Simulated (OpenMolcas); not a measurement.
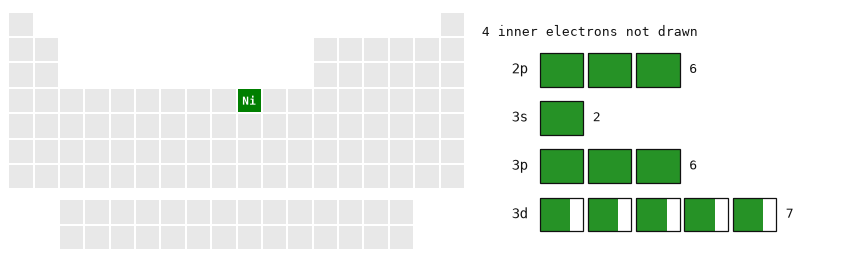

Figure 1. Left, the place of nickel in the periodic table; right, the outer shells of the leading configuration of the lowest level: a box for each of the 2l + 1 orbitals, shaded by the share of the shell that is filled, with the electron count at the right.

Multiconfigurational calculation: Ni³⁺ (part 1 of 2)

System: Ni³⁺, among 4 point charges of −2 e at 2.05 Å, tetrahedron (Td), whose field is part of the energies.
Method: state-averaged CASSCF, active space 7 electrons in the shell 3d, basis ANO-RCC-VDZP, DKH2 scalar Hamiltonian, spin-orbit coupling by RASSI with atomic mean-field integrals (OpenMolcas).

## Input file
```
&GATEWAY
Coord
1

Ni 0.0 0.0 0.0
Basis=ANO-RCC-VDZP
Group=NoSym
NoMove
AngMom=0.0 0.0 0.0
AMFI
XField
4 Angstrom 0
1.183568 1.183568 1.183568 -2.000000
1.183568 -1.183568 -1.183568 -2.000000
-1.183568 1.183568 -1.183568 -2.000000
-1.183568 -1.183568 1.183568 -2.000000
&SEWARD
&RASSCF
FileOrb=start.orb
Symmetry=1
Spin=4
nActEl=7 0 0
Inactive=9
Ras2=5
CIRoot=10 10 1
SDav=10
CIMx=300
Iter=120 100
PrWF=0.3
OrbListing=Nothing
MaxOrb=0
>>> COPY $Project.JobIph JOB001
&RASSCF
FileOrb=start.orb
Symmetry=1
Spin=2
nActEl=7 0 0
Inactive=9
Ras2=5
CIRoot=40 40 1
SDav=40
CIMx=300
Iter=120 100
PrWF=0.3
OrbListing=Nothing
MaxOrb=0
>>> COPY $Project.JobIph JOB002
&RASSI
NrOfJobIphs=2 10 40
1 2 3 4 5 6 7 8 9 10
1 2 3 4 5 6 7 8 9 10 11 12 13 14 15 16 17 18 19 20 21 22 23 24 25 26 27
28 29 30 31 32 33 34 35 36 37 38 39 40
IphNames
JOB001
JOB002
EJob
SpinOrbit
DIPRint=1.0
SOCoupling=1000.0
Subsets=2
Property=9
'ANGMOM' 1 'ANGMOM' 2 'ANGMOM' 3 'MLTPL  1' 1 'MLTPL  1' 2 'MLTPL  1' 3
'AMFI' 1 'AMFI' 2 'AMFI' 3
SOProperty=3
'ANGMOM' 1 'ANGMOM' 2 'ANGMOM' 3
```

The file start.orb holds starting orbitals from an earlier step. A driver script formed the levels outside the program, from RASSI's spin-orbit matrix and the active-space energies, averaged over the components of each term or state.

Hardware: 1 CPU thread, shared host.

Command:
```bash
OMP_NUM_THREADS=1 MOLCAS_MEM=1689 MOLCAS_PROJECT=a pymolcas a.inp > a.log  # once for each step of the input, in one work folder
```

## Log (extracts)
```
--- SEWARD ---
Basis set label: NI.ANO-RCC...5S4P2D1F.

      Electronic valence basis set:
      ------------------
      Associated Effective Charge  28.000000 au
      Associated Actual Charge     28.000000 au
      Nuclear Model: Point charge

      Shell  nPrim  nBasis  Cartesian Spherical Contaminant
         s      21       5        X
         p      15       4        X
         d      10       2                 X
         f       6       1                 X
                  Relativistic Douglas-Kroll-Hess integrals:
                    - DKH order of Hamiltonian: 2
                    - DKH order of Properties : 0
                  Atomic mean-field integrals
--- RASSCF ---
Wave function specifications:
      -----------------------------

      Number of closed shell electrons          18
      Number of electrons in active shells       7
      Max number of holes in RAS1 space          0
      Max nr of electrons in RAS3 space          0
      Number of inactive orbitals                9
      Number of active orbitals                  5
      Number of secondary orbitals              20
      Spin quantum number                      1.5
      State symmetry                             1
Orbital specifications:
      -----------------------

      Symmetry species                           1
                                                 a
      Frozen orbitals                            0
      Inactive orbitals                          9
      Active orbitals                            5
      RAS1 orbitals                              0
      RAS2 orbitals                              5
      RAS3 orbitals                              0
      Secondary orbitals                        20
      Deleted orbitals                           0
      Number of basis functions                 34
      Number of CSFs                            10
      Number of root(s) required                10
      Iter CI   SX   CI       RASSCF       Energy    max ROT     max BLB   max BLB  Level Ln srch  Step   QN
          iter iter root      energy       change     param      element    value   shift minimum  type update
 Nr of preliminary CI iterations:   1
      Total energies have been shifted. Add                -1000.00 au
        1   1    6    0  -522.72258484    0.00E+00  -1.60E-01*  11  24 1  6.33E-01*  0.00   0.00    SX    NO
        2   1    7    0  -523.03480309   -3.12E-01* -7.93E-02    8  21 1  4.30E-01*  0.00   0.00    SX    NO
        3   1    6    0  -523.07461368   -3.98E-02* -6.40E-02    7  20 1 -2.34E-01*  0.00   0.00    SX    NO
        4   1    7    0  -523.09649062   -2.19E-02*  4.78E-02    9  22 1  1.86E-01*  0.00   0.00    SX    NO
        5   1    6    0  -523.10525090   -8.76E-03* -1.92E-02    8  21 1 -1.41E-01*  0.00   0.56    LS   YES
        6   1    6    0  -523.12063285   -1.54E-02* -2.28E-03   10  23 1  1.09E-02*  0.00   1.10    QN   YES
        7   1    5    0  -523.12076569   -1.33E-04*  5.57E-05    9  22 1  9.18E-04*  0.00   0.98    QN   YES
        8   1    4    0  -523.12076597   -2.75E-07* -8.11E-06    9  22 1  9.71E-05   0.00   1.11    QN   YES
        9   1    3    0  -523.12076597   -4.23E-09  -4.92E-07   11  24 1  1.90E-06   0.00   1.02    QN   YES
      Convergence after  9 iterations
       10   1    3    0  -523.12076597   -6.59E-12  -4.92E-07    8  21 1 -1.02E-07   0.00   1.02    QN   YES
      Natural orbitals and occupation numbers for root  1
      sym 1:   1.000000   1.000000   2.000000   1.000000   2.000000
      Natural orbitals and occupation numbers for root  2
      sym 1:   1.895216   1.000000   1.104784   1.895216   1.104784
      Natural orbitals and occupation numbers for root  3
      sym 1:   1.205134   1.794866   1.794866   1.000000   1.205134
::    RASSCF root number  1 Total energy:  -1523.15584647
::    RASSCF root number  2 Total energy:  -1523.15066980
::    RASSCF root number  3 Total energy:  -1523.15066980
::    RASSCF root number  4 Total energy:  -1523.15066980
::    RASSCF root number  5 Total energy:  -1523.14656838
::    RASSCF root number  6 Total energy:  -1523.14656838
::    RASSCF root number  7 Total energy:  -1523.14656838
::    RASSCF root number  8 Total energy:  -1523.05336623
::    RASSCF root number  9 Total energy:  -1523.05336623
::    RASSCF root number 10 Total energy:  -1523.05336623
--- RASSCF ---
Wave function specifications:
      -----------------------------

      Number of closed shell electrons          18
      Number of electrons in active shells       7
      Max number of holes in RAS1 space          0
      Max nr of electrons in RAS3 space          0
      Number of inactive orbitals                9
      Number of active orbitals                  5
      Number of secondary orbitals              20
      Spin quantum number                      0.5
      State symmetry                             1
Orbital specifications:
      -----------------------

      Symmetry species                           1
                                                 a
      Frozen orbitals                            0
      Inactive orbitals                          9
      Active orbitals                            5
      RAS1 orbitals                              0
      RAS2 orbitals                              5
      RAS3 orbitals                              0
      Secondary orbitals                        20
      Deleted orbitals                           0
      Number of basis functions                 34
      Number of CSFs                            40
      Number of root(s) required                40
      Iter CI   SX   CI       RASSCF       Energy    max ROT     max BLB   max BLB  Level Ln srch  Step   QN
          iter iter root      energy       change     param      element    value   shift minimum  type update
 Nr of preliminary CI iterations:   1
      Total energies have been shifted. Add                -1000.00 au
        1   1    5    0  -522.98140841    0.00E+00   6.09E-03   13  26 1 -1.79E-02*  0.00   0.00    SX    NO
        2   1    6    0  -522.98164038   -2.32E-04* -3.57E-03    8  22 1 -1.68E-02*  0.00   0.00    SX    NO
        3   1    6    0  -522.98169873   -5.83E-05* -3.08E-03    8  22 1  1.12E-02*  0.00   0.00    SX    NO
        4   1    6    0  -522.98173411   -3.54E-05* -2.46E-03    8  22 1 -9.42E-03*  0.00   0.00    SX    NO
        5   1    6    0  -522.98175758   -2.35E-05* -1.10E-03    8  22 1  7.57E-03*  0.00   0.55    LS   YES
        6   1    4    0  -522.98180159   -4.40E-05* -7.83E-06   13  26 1 -3.70E-05   0.00   1.01    QN   YES
        7   1    3    0  -522.98180159   -1.54E-09   3.60E-07    8  22 1 -3.28E-06   0.00   1.03    QN   YES
      Convergence after  7 iterations
        8   1    3    0  -522.98180159   -2.50E-12   3.60E-07    8  22 1 -5.14E-07   0.00   1.03    QN   YES
      Natural orbitals and occupation numbers for root  1
      sym 1:   1.192863   1.327590   1.673021   1.243991   1.562534
      Natural orbitals and occupation numbers for root  2
      sym 1:   1.316767   1.673021   1.182040   1.265639   1.562534
      Natural orbitals and occupation numbers for root  3
      sym 1:   1.293808   1.692274   1.296809   1.304693   1.412416
::    RASSCF root number  1 Total energy:  -1523.05373646
::    RASSCF root number  2 Total energy:  -1523.05373646
::    RASSCF root number  3 Total energy:  -1523.05352181
::    RASSCF root number  4 Total energy:  -1523.05352181
::    RASSCF root number  5 Total energy:  -1523.05352181
::    RASSCF root number  6 Total energy:  -1523.05345804
::    RASSCF root number  7 Total energy:  -1523.05207694
::    RASSCF root number  8 Total energy:  -1523.05207694
::    RASSCF root number  9 Total energy:  -1523.05207694
::    RASSCF root number 10 Total energy:  -1523.02360244
::    RASSCF root number 11 Total energy:  -1523.02360244
::    RASSCF root number 12 Total energy:  -1523.02360244
::    RASSCF root number 13 Total energy:  -1523.02184341
::    RASSCF root number 14 Total energy:  -1523.02184341
::    RASSCF root number 15 Total energy:  -1523.02184341
::    RASSCF root number 16 Total energy:  -1523.01948142
::    RASSCF root number 17 Total energy:  -1523.01948142
::    RASSCF root number 18 Total energy:  -1523.01937488
::    RASSCF root number 19 Total energy:  -1523.01937488
::    RASSCF root number 20 Total energy:  -1523.01937488
::    RASSCF root number 21 Total energy:  -1523.01885430
::    RASSCF root number 22 Total energy:  -1523.01885430
::    RASSCF root number 23 Total energy:  -1523.01885430
::    RASSCF root number 24 Total energy:  -1523.00951131
::    RASSCF root number 25 Total energy:  -1523.00951131
::    RASSCF root number 26 Total energy:  -1523.00951131
::    RASSCF root number 27 Total energy:  -1523.00810532
::    RASSCF root number 28 Total energy:  -1523.00810532
::    RASSCF root number 29 Total energy:  -1522.92595001
::    RASSCF root number 30 Total energy:  -1522.92519621
```

(Continued in part 2.) Outcome of the run: converged.

The OpenMolcas run behind this took 14 s (wall time) on one thread (processor not recorded).
